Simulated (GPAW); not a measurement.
# A GW chain in GPAW: Diamond (Fd-3m, 2 atoms a cell)

Wanted: ground state, empty states, screening and self-energy for Diamond (Fd-3m, 2 atoms a cell).

Main program and level: GPAW 26.7.0; LDA and many-body steps on it, plane waves.

**Experimental background.**

- Gap 5.47 eV: experimental band gap used as input; bulk crystal (quoted in “Enhanced Electron Emission Performance and Air‐Surface Stability in ScO‐Terminated Diamond for Thermionic Energy Converters”, 2024, pmc:11600692).

- Gap 5.5 eV: band gap, experimental literature value; bulk crystal (quoted in “Fermi level pinning by defects can explain the large reported carbon 1s binding energy variations in diamond”, 2019, arxiv:1902.02958).

## 1. Set-up

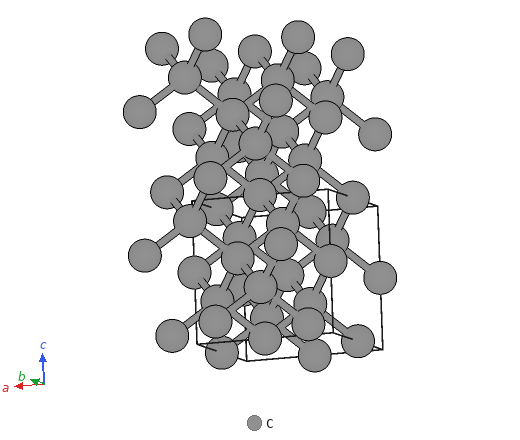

The cell as given, from a free direction (carbon grey). 1×2×2 cells are drawn. This picture shows the conventional cell, with its axes. Some periodic images of atoms are drawn too.

Structure file:

```cif
data_structure
_symmetry_space_group_name_H-M 'Fd-3m:1'
_symmetry_Int_Tables_number 227
_cell_length_a 3.5667
_cell_length_b 3.5667
_cell_length_c 3.5667
_cell_angle_alpha 90.000
_cell_angle_beta 90.000
_cell_angle_gamma 90.000
_cell_volume 45.37
loop_
_atom_site_label
_atom_site_type_symbol
_atom_site_symmetry_multiplicity
_atom_site_Wyckoff_symbol
_atom_site_fract_x
_atom_site_fract_y
_atom_site_fract_z
_atom_site_occupancy
C1 C 8 b 0.00000 0.00000 0.50000 1
```

The cell and positions come from the Crystallography Open Database and are kept as given unless a step says otherwise.

## 2. Ground state

This step: GPAW 26.7.0; DFT, LDA, plane waves, PAW.

The ground-state density comes first.

run.py

```python
import json
import numpy as np
from gpaw.mpi import world
from ase import Atoms
from gpaw import GPAW, PW, FermiDirac

atoms = Atoms(['C', 'C'],
    cell=[[0.0000000000, 1.7833700000, 1.7833700000],
      [1.7833700000, 0.0000000000, 1.7833700000],
      [1.7833700000, 1.7833700000, 0.0000000000]],
    scaled_positions=[[0.0000000000, 0.0000000000, 0.0000000000],
      [0.2500000000, 0.2500000000, 0.2500000000]],
    pbc=(True, True, True))
calc = GPAW(mode=PW(600),
    xc='LDA',
    kpts={'size': (12, 12, 12), 'gamma': True},
    occupations=FermiDirac(0.001),
    nbands=-7,
    convergence={'density': 1e-6, 'bands': -3},
    maxiter=100,
    txt='gs.txt')
atoms.calc = calc
res = {'energy': atoms.get_potential_energy()}
kpts = calc.get_ibz_k_points()
res['kpts'] = kpts
res['eigenvalues'] = [calc.get_eigenvalues(kpt=k) for k in range(len(kpts))]
res['n_electrons'] = calc.get_number_of_electrons()
calc.write('gs.gpw')

if world.rank == 0:
    with open('result.json', 'w') as f:
        json.dump(res, f, default=lambda x: x.tolist())
```

Run with:

```console
$ mpirun -n 4 gpaw python run.py
```

Numbers of over 12 decimals in the logs are rounded to 6 here.

Log:

```text
__  _  _
 | _ |_)|_||  |
 |__||  | ||/\| - 26.7.0

Input parameters:
  mode=PW(ecut=600.0),
  convergence={'density': 1e-06, 'bands': -3},
  kpts=MonkhorstPack(size=(12, 12, 12), gamma=True),
  maxiter=100,
  nbands=-7,
  occupations=Occupations(name='fermi-dirac', width=0.001, fixmagmom=False),
  xc=XC(name='LDA')
  [... matrices ...]
Diagonalizing LCAO Hamiltonian
Converting LCAO to pw mode

          C
       C

Atoms  # Å, Bohr magnetons
|   | symbol |        x |        y |        z |    initial magnetic moments |
| 0 |      C | 0.000000 | 0.000000 | 0.000000 | ( 0.0000,  0.0000,  0.0000) |
| 1 |      C | 0.891685 | 0.891685 | 0.891685 | ( 0.0000,  0.0000,  0.0000) |

Unit cell  # Å
| periodic |        x |        y |        z |  lengths |    angles |
|      yes | 0.000000 | 1.783370 | 1.783370 | 2.522066 | 60.000000 |
|      yes | 1.783370 | 0.000000 | 1.783370 | 2.522066 | 60.000000 |
|      yes | 1.783370 | 1.783370 | 0.000000 | 2.522066 | 60.000000 |

Number of symmetries: 24
Symmetry operations  # r_c * U_cc + t_c -> r_c
|    | kind |            matrix            |
|  0 |  E   |  1, 0, 0,  0, 1, 0,  0, 0, 1 |
|  1 |  σ   |  1, 0, 0,  0, 0, 1,  0, 1, 0 |
|  2 |  σ   |  1, 0,-1,  0, 1,-1,  0, 0,-1 |
|  3 |  C3  |  1, 0,-1,  0, 0,-1,  0, 1,-1 |
|  4 |  C3  |  1,-1, 0,  0,-1, 1,  0,-1, 0 |
|  5 |  σ   |  1,-1, 0,  0,-1, 0,  0,-1, 1 |
|  6 |  σ   |  0, 1, 0,  1, 0, 0,  0, 0, 1 |
|  7 |  C3  |  0, 1, 0,  0, 0, 1,  1, 0, 0 |
|  8 |  C2  |  0, 1,-1,  1, 0,-1,  0, 0,-1 |
|  9 |  S4  |  0, 1,-1,  0, 0,-1,  1, 0,-1 |
| 10 |  C3  |  0, 0, 1,  1, 0, 0,  0, 1, 0 |
| 11 |  σ   |  0, 0, 1,  0, 1, 0,  1, 0, 0 |
| 12 |  S4  |  0, 0,-1,  1, 0,-1,  0, 1,-1 |
| 13 |  C3  |  0, 0,-1,  0, 1,-1,  1, 0,-1 |
| 14 |  S4  |  0,-1, 1,  1,-1, 0,  0,-1, 0 |
| 15 |  C2  |  0,-1, 1,  0,-1, 0,  1,-1, 0 |
| 16 |  C3  |  0,-1, 0,  1,-1, 0,  0,-1, 1 |
| 17 |  S4  |  0,-1, 0,  0,-1, 1,  1,-1, 0 |
| 18 |  S4  | -1, 1, 0, -1, 0, 1, -1, 0, 0 |
| 19 |  C3  | -1, 1, 0, -1, 0, 0, -1, 0, 1 |
| 20 |  C3  | -1, 0, 1, -1, 1, 0, -1, 0, 0 |
| 21 |  S4  | -1, 0, 1, -1, 0, 0, -1, 1, 0 |
| 22 |  σ   | -1, 0, 0, -1, 1, 0, -1, 0, 1 |
| 23 |  C2  | -1, 0, 0, -1, 0, 1, -1, 1, 0 |

BZ-sampling:
  Number of BZ points: 1728
  Number of IBZ points: 72

  Monkhorst-Pack size: [12, 12, 12]
  Monkhorst-Pack shift: [0.041667, 0.041667, 0.041667]

K-points  # in reciprocal-cell coordinates
|     |                                coordinates |     weight |
|   0 | ( -0.00000000,  -0.00000000,  -0.00000000) | 0.00057870 |
|   1 | (  0.08333333,   0.08333333,  -0.00000000) | 0.00347222 |
|   2 | (  0.08333333,   0.08333333,   0.08333333) | 0.00462963 |
|   3 | (  0.16666667,   0.08333333,   0.08333333) | 0.00694444 |
|   4 | (  0.16666667,   0.16666667,  -0.00000000) | 0.00347222 |
|   5 | (  0.16666667,   0.16666667,   0.08333333) | 0.01388889 |
|   6 | (  0.16666667,   0.16666667,   0.16666667) | 0.00462963 |
|   7 | (  0.25000000,   0.16666667,   0.08333333) | 0.01388889 |
|   8 | (  0.25000000,   0.16666667,   0.16666667) | 0.01388889 |
|   9 | (  0.25000000,   0.25000000,  -0.00000000) | 0.00347222 |
| ... |                                            |            |
|  71 | (  0.50000000,   0.50000000,   0.50000000) | 0.00231481 |

Plane wave coefficients: 388
Cutoff: 600.0 eV

Spin-components: 1 (collinear spins)
Bands:           11
Projectors:      10
Spin-degeneracy: 2
Datatype:        complex128

  Storage: CPU
  Wave functions: 4_295_808 bytes (1_073_952 per core)
  Projectors: 6_248_448 bytes (1_562_112 per core)
  [... matrices ...]
Parallelization:
  kpt:    4
  domain: 1
  band:   1

Density:
  Valence electrons: 8.0
  Components: 1
  Grid points: [15 15 15]
  Charge: 0.0  # |e|

Potential:
  Grid points: [15 15 15]

species:
  C:
    name:    Carbon
    Z:       6.0
    valence: 4
    core:    2
    charge:  0.0  # [|e|]
    compensation charges:
      type: gauss
      rc: 0.20  # [Å]
      lmax: 2
    cutoffs:
      filter: 1.14  # [Å]
      core: 1.14  # [Å]
    projectors
    | kind |    occ | energy [eV] | rcut [Å] |
    |   2s |  2.000 |     -13.639 |    0.635 |
    |   2p |  2.000 |      -5.414 |    0.635 |
    |    s |        |      13.573 |    0.635 |
    |    p |        |      21.797 |    0.635 |
    |    d |        |       0.000 |    0.635 |

    Using partial waves for C as LCAO basis

Reference energy: -2037.605076  # eV

eigensolver:
  PPCG
  Converge bands: -3
  niter=2

density mixing:
  MSR1-Mixer
  Pratt-step length: 0.05
  Maximum mixing coefficient: 0.75
  Old densities: 10
  SVD Regularization: 0.005
  Good broyden scale: 1.0
  Trust region scale: 1.0
  Backstep threshold: 4.0
  History deletion threshold: 6.0
  Fourier metric: weight=20.0, sigma=0.015

occupation numbers:
  Fermi-Dirac:
    width: 0.0010  # eV

poisson solver:
  ecut: 4800.0  # eV

xc functional:
  name: None

Initialization done in: 1.246 s

convergence criteria:
- Maximum integral of absolute [dens]ity change: 1e-06 electrons / valence electron
- Maximum [total energy] change in last 3 cyles: 0.0005 eV / valence electron
- Maximum integral of absolute [eigenst]ate change: 4e-08 eV^2 / valence electron
maximum number of iterations: 100

SCF iterations
|iter     |     time |      energy | eigst |  dens |
|iter:   1|  |  -20.906246 | +1.37 |       |
|iter:   2|  |  -20.820215 | -0.56 | -0.79 |
|iter:   3|  |  -20.270314 | -1.00 | -0.82 |
|iter:   4|  |  -20.260261 | -2.28 | -1.50 |
|iter:   5|  |  -20.260644 | -4.02 | -2.22 |
|iter:   6|  |  -20.260649c| -6.17 | -3.45 |
|iter:   7|  |  -20.260649c| -7.99c| -4.08 |
|iter:   8|  |  -20.260649c| -8.80c| -5.63 |
|iter:   9|  |  -20.260649c| -9.80c| -6.27c|

Converged in 9 steps
SCF loop duration: 1.558 s (0.173 s/step)
Energy contributions relative to reference atoms: (reference = -2037.605076)
  [... matrices ...]
Energy contributions:
  Kinetic:          17.023711
  Coulomb:         -15.982639
  Zero:              0.035944
  External:          0.000000
  Xc:              -21.337666
  Entropy:          -0.000000
  Spinorbit:         0.000000
  ----------------------------
  Free energy:     -20.260649
  Extrapolated:    -20.260649

dipole moment: (-8.952607, -8.952607, -8.952607)  # |e|*Ang

Fermi level: 13.579
Eigenvalues  # (at kpt = [-0.000, -0.000, -0.000])
| band index |      eig [eV] | occ [0-2] |
|          0 |        -9.517 |     2.000 |
|          1 |        11.806 |     2.000 |
|          2 |        11.806 |     2.000 |
|          3 |        11.806 |     2.000 |
|          4 |        17.354 |     0.000 |
|          5 |        17.354 |     0.000 |
|          6 |        17.354 |     0.000 |
|          7 |        25.359 |     0.000 |
|          8 |        30.828 |     0.000 |
|          9 |        38.554 |     0.000 |
|         10 |        39.061 |     0.000 |

Gap: 4.126 eV
Transition (v -> c):
  (s=0, k=0, n=3, [-0.00, -0.00, -0.00]) -> (s=0, k=18, n=4, [0.33, 0.33, -0.00])
Direct/indirect transitions are different
Direct gap: 5.548 eV
Transition at: (s=0, k=0, n=3, [-0.00, -0.00, -0.00])
# Writing to gs.gpw (mode='')
  [... matrices ...]
```

The job ended after 4.7 s (4 MPI ranks of Arm Neoverse V1, shared host; peak memory 0.56 GiB).

This step gave:

* total energy: -20.26 eV
* gap: 4.126 eV
* k of the valence top: 0, 0, 0
* k of the conduction bottom: 0.3333, 0.3333, 0
* least direct gap: 5.548 eV

The gap is indirect, with the least direct gap 1.42 eV higher.

## 3. Bands along the symmetry lines

The cheap functional maps the bands first; the places of the edges decide which points the dearer methods must see.

run.py

```python
import json
import numpy as np
from gpaw.mpi import world
from gpaw import GPAW

path = [[0.000000, 0.000000, 0.000000],
    [0.062500, 0.000000, 0.062500],
    [0.125000, 0.000000, 0.125000],
    [0.187500, 0.000000, 0.187500],
    [0.250000, 0.000000, 0.250000],
    [0.312500, 0.000000, 0.312500],
    [0.375000, 0.000000, 0.375000],
    [0.437500, 0.000000, 0.437500],
    [0.500000, 0.000000, 0.500000],
    [0.515625, 0.031250, 0.515625],
    [0.531250, 0.062500, 0.531250],
    [0.546875, 0.093750, 0.546875],
    [0.562500, 0.125000, 0.562500],
    [0.578125, 0.156250, 0.578125],
    [0.593750, 0.187500, 0.593750],
    [0.609375, 0.218750, 0.609375],
    [0.625000, 0.250000, 0.625000],
    [0.375000, 0.375000, 0.750000],
    [0.328125, 0.328125, 0.656250],
    [0.281250, 0.281250, 0.562500],
    [0.234375, 0.234375, 0.468750],
    [0.187500, 0.187500, 0.375000],
    [0.140625, 0.140625, 0.281250],
    [0.093750, 0.093750, 0.187500],
    [0.046875, 0.046875, 0.093750],
    [0.000000, 0.000000, 0.000000],
    [0.062500, 0.062500, 0.062500],
    [0.125000, 0.125000, 0.125000],
    [0.187500, 0.187500, 0.187500],
    [0.250000, 0.250000, 0.250000],
    [0.312500, 0.312500, 0.312500],
    [0.375000, 0.375000, 0.375000],
    [0.437500, 0.437500, 0.437500],
    [0.500000, 0.500000, 0.500000],
    [0.500000, 0.468750, 0.531250],
    [0.500000, 0.437500, 0.562500],
    [0.500000, 0.406250, 0.593750],
    [0.500000, 0.375000, 0.625000],
    [0.500000, 0.343750, 0.656250],
    [0.500000, 0.312500, 0.687500],
    [0.500000, 0.281250, 0.718750],
    [0.500000, 0.250000, 0.750000],
    [0.500000, 0.218750, 0.718750],
    [0.500000, 0.187500, 0.687500],
    [0.500000, 0.156250, 0.656250],
    [0.500000, 0.125000, 0.625000],
    [0.500000, 0.093750, 0.593750],
    [0.500000, 0.062500, 0.562500],
    [0.500000, 0.031250, 0.531250],
    [0.500000, 0.000000, 0.500000]]
calc = GPAW('gs.gpw').fixed_density(kpts=path,
    symmetry='off',
    nbands=14,
    convergence={'bands': 10},
    txt='bands.txt')
res = {}
kpts = calc.get_ibz_k_points()
res['kpts'] = kpts
res['eigenvalues'] = [calc.get_eigenvalues(kpt=k) for k in range(len(kpts))]
res['n_electrons'] = calc.get_number_of_electrons()

if world.rank == 0:
    with open('result.json', 'w') as f:
        json.dump(res, f, default=lambda x: x.tolist())
```

Run with:

```console
$ mpirun -n 4 gpaw python run.py
```

Log:

```text
Diagonalizing LCAO Hamiltonian
Converting LCAO to pw mode
convergence criteria:
- Maximum integral of absolute [eigenst]ate change: 4e-08 eV^2 / valence electron
maximum number of iterations: 100

SCF iterations
|iter     |     time |      energy | eigst |  dens |
|iter:   1|  |             | +2.37 |       |
|iter:   2|  |             | +0.66 |       |
|iter:   3|  |             | -0.97 |       |
|iter:   4|  |             | -3.20 |       |
|iter:   5|  |             | -5.03 |       |
|iter:   6|  |             | -6.90 |       |
|iter:   7|  |             | -8.31c|       |
SCF steps: 7
  __  _  _
 | _ |_)|_||  |
 |__||  | ||/\| - 26.7.0

Input parameters:
  mode=PW(ecut=600.0),
  convergence={'bands': 10},
  gpts=array([15, 15, 15]),
  kpts=KPoints(kpts=array([[0.      , 0.      , 0.      ],
         [0.0625  , 0.      , 0.0625  ],
         [0.125   , 0.      , 0.125   ],
         [0.1875  , 0.      , 0.1875  ],
[...]
[0.515625, 0.03125 , 0.515625],
[...]
[0.546875, 0.09375 , 0.546875],
[...]
[0.578125, 0.15625 , 0.578125],
[...]
[0.609375, 0.21875 , 0.609375],
[...]
[0.328125, 0.328125, 0.65625 ],
[...]
[0.234375, 0.234375, 0.46875 ],
[...]
[0.140625, 0.140625, 0.28125 ],
[...]
[0.046875, 0.046875, 0.09375 ],
[...]
[0.5     , 0.0625  , 0.5625  ],
         [0.5     , 0.03125 , 0.53125 ],
         [0.5     , 0.      , 0.5     ]])),
  maxiter=100,
  nbands=14,
  occupations=Occupations(name='fermi-dirac', width=0.001, fixmagmom=False),
  parallel={},
  symmetry=Symmetry(point_group=False, time_reversal=False),
  xc=XC(name='LDA')
```

Wall time 3.9 s (4 MPI ranks); peak memory 0.45 GiB.

Numbers from this step:

```yaml
gap: 4.102 eV
k_of_the_valence_top: 0, 0, 0
k_of_the_conduction_bottom: 0.375, 0, 0.375
least_direct_gap: 5.548 eV
```

The gap is 4.102 eV, −0.024 eV from the run before at this level.

Electronic bands along the path, in eV, zero at the top of the highest filled band; v1 is the highest filled band, c1 the lowest empty one:

```csv
point,v4,v3,v2,v1,c1,c2,c3,c4
Γ,-21.32,0.00,0.00,0.00,5.55,5.55,5.55,13.55
X,-12.62,-12.62,-6.29,-6.29,4.71,4.71,16.63,16.63
U,-12.78,-11.60,-9.36,-5.36,5.62,10.66,14.24,15.54
jump to K,-12.78,-11.60,-9.36,-5.36,5.62,10.66,14.24,15.54
Γ,-21.32,0.00,0.00,0.00,5.55,5.55,5.55,13.55
L,-15.49,-13.37,-2.79,-2.79,8.39,8.39,9.01,15.42
W,-11.79,-11.79,-8.36,-8.36,10.45,10.45,12.34,12.34
X,-12.62,-12.62,-6.29,-6.29,4.71,4.71,16.63,16.63
```

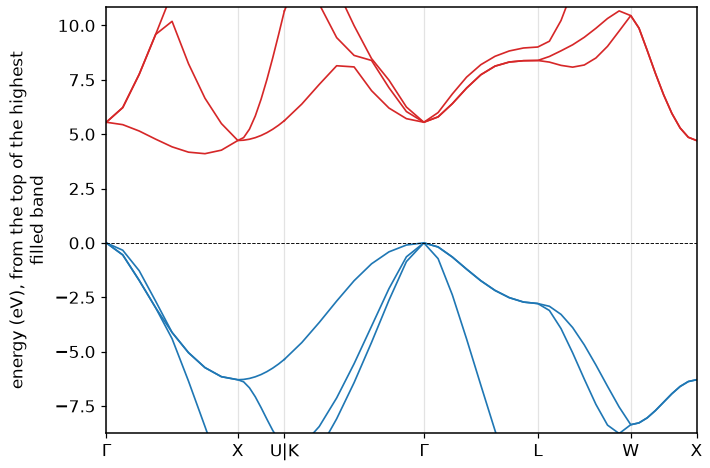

Electronic bands along the path; lines of filled and empty bands in two colours.

## 4. Empty states on the mesh, 8×8×8 mesh, 69 bands

The sums over transitions need many empty states on a uniform mesh; this step solves for them.

run.py

```python
import json
import numpy as np
from gpaw.mpi import world
from gpaw import GPAW

calc = GPAW('gs.gpw').fixed_density(kpts={'size': (8, 8, 8), 'gamma': True},
    parallel={'domain': 1, 'band': 1},
    txt='nscf.txt')
calc.diagonalize_full_hamiltonian(nbands=69)
calc.write('full.gpw', mode='all')
res = {}
kpts = calc.get_ibz_k_points()
res['kpts'] = kpts
res['eigenvalues'] = [calc.get_eigenvalues(kpt=k) for k in range(len(kpts))]
res['n_electrons'] = calc.get_number_of_electrons()

if world.rank == 0:
    with open('result.json', 'w') as f:
        json.dump(res, f, default=lambda x: x.tolist())
```

Run with:

```console
$ mpirun -n 4 gpaw python run.py
```

Log:

```text
Diagonalizing LCAO Hamiltonian
Converting LCAO to pw mode
convergence criteria:
- Maximum integral of absolute [eigenst]ate change: 4e-08 eV^2 / valence electron
maximum number of iterations: 100

SCF iterations
|iter     |     time |      energy | eigst |  dens |
|iter:   1|  |             | +1.50 |       |
|iter:   2|  |             | -0.32 |       |
|iter:   3|  |             | -2.55 |       |
|iter:   4|  |             | -4.22 |       |
|iter:   5|  |             | -5.99 |       |
|iter:   6|  |             | -7.47c|       |
SCF steps: 6
  __  _  _
 | _ |_)|_||  |
 |__||  | ||/\| - 26.7.0

Input parameters:
  mode=PW(ecut=600.0),
  convergence={'density': 1e-06, 'bands': -3},
  gpts=array([15, 15, 15]),
  kpts=MonkhorstPack(size=(8, 8, 8), gamma=True),
  maxiter=100,
  nbands=11,
  occupations=Occupations(name='fermi-dirac', width=0.001, fixmagmom=False),
  parallel={'domain': 1, 'band': 1},
  xc=XC(name='LDA')
Matrix size: 375x375
# Writing to full.gpw (mode='all')
  [... matrices ...]

timing:  # [seconds]
  Total: 0.890  # ━━━━━━━━━━━━━━━━━━━━━━━━━━━━━━━━━━━━━━━━━━━━━━━━━━━━━━━━━━━
```

It took 4.3 s on 4 MPI ranks; peak memory 0.63 GiB; 17 s of CPU time.

This step gave:

| Quantity | Value |
| --- | --- |
| gap | 4.102 eV |
| k of the valence top | 0, 0, 0 |
| k of the conduction bottom | 0.375, 0.375, 0 |
| least direct gap | 5.548 eV |
| k points computed | 29 |
| lowest point of the top converged band, above the valence top | 158.9773 eV |

On this mesh the gap is 4.102 eV.

(Continued in part 2 of 2.)

[Paths, hosts, dates, memory and timing lines, banners, echoed tables and standing remarks are left out of the program output.]

[Logs are printed without paths, hosts, clocks, repeated set-up lines and the standing remarks that a program may print on its own settings, such as how far it seeks lower states.]

[Runs of the session that timed out or met a known fault of the program may be left out.]

[Hosts, paths, dates, database ids (printed as entryN), source tags and the programs' standing remarks are cut or masked in the printed files.]
